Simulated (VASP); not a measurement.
# Atomic motion in the optical modes of BPO₄

BPO₄ in the tetragonal space group I4̄, a = 4.440 Å and c = 6.710 Å. Drawn are two of the zone-centre modes. The arrows give direction and relative size of each atom's displacement. Modes computed with PBE in VASP (8 × 8 × 8 k-points), at the computed lattice constants.

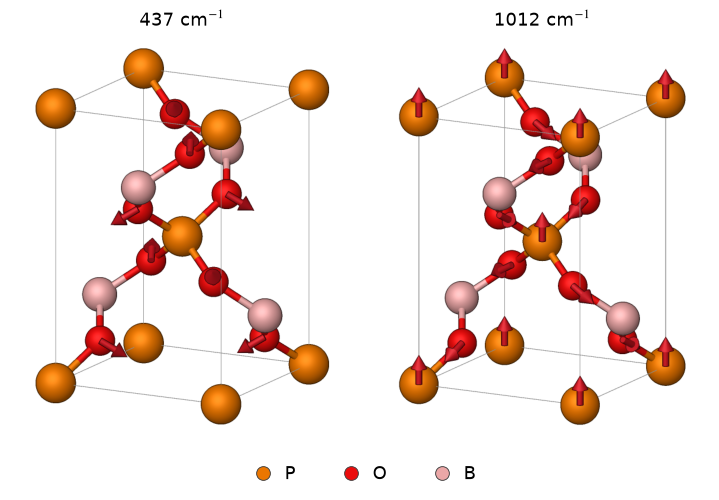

- The mode at 437 cm⁻¹: only O atoms move. It absorbs no infrared light.
- The mode at 1012 cm⁻¹: the B atom stays at rest and the P atom and the O atoms move. It absorbs infrared light.
- For polar vibrations these are the transverse frequencies; the longitudinal partner, which the crystal's own electric field lifts, lies higher.

The run (VASP, DFPT phonons and dielectric response, PBE, BPO4, 6 atoms, k-mesh 8×8×8, cutoff 520 eV) took 14 min on 4 MPI ranks of Intel Xeon Platinum 8488C (Sapphire Rapids), shared host.
